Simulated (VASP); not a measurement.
# Bands of BaHfO₃ along high-symmetry lines, by element

BaHfO₃ in the cubic space group Pm3̄m, a = 4.171 Å. Computed with r²SCAN in VASP (5 × 5 × 5 k-points). The size of the dots shows how much of each state lies on each element, as shares of the weight projected on atoms.

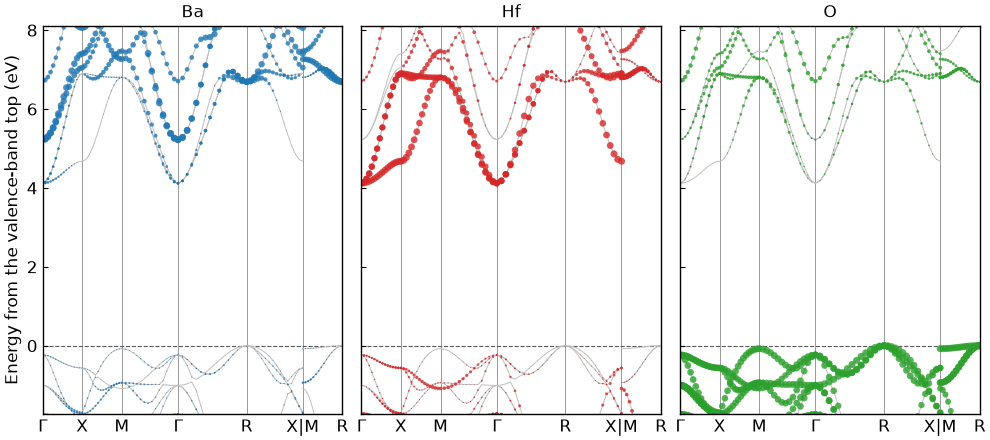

At the valence-band top, at R, nearly all of the weight lies on O. At the conduction-band bottom, at Γ, 85 % of the weight lies on Hf and 15 % on Ba. Along this path the valence-band top lies at R and the conduction-band bottom at Γ. The gap between them is 4.12 eV and indirect; the smallest vertical gap is 4.35 eV, at Γ. No spin–orbit coupling is included, which for Hf changes the bands noticeably.

The run (VASP, SCF and bands, r2SCAN, BaHfO3, 5 atoms, k-mesh 5×5×5, cutoff 520 eV) took 74 s on 4 MPI ranks of AMD EPYC 9R45 (Zen 5), shared host.
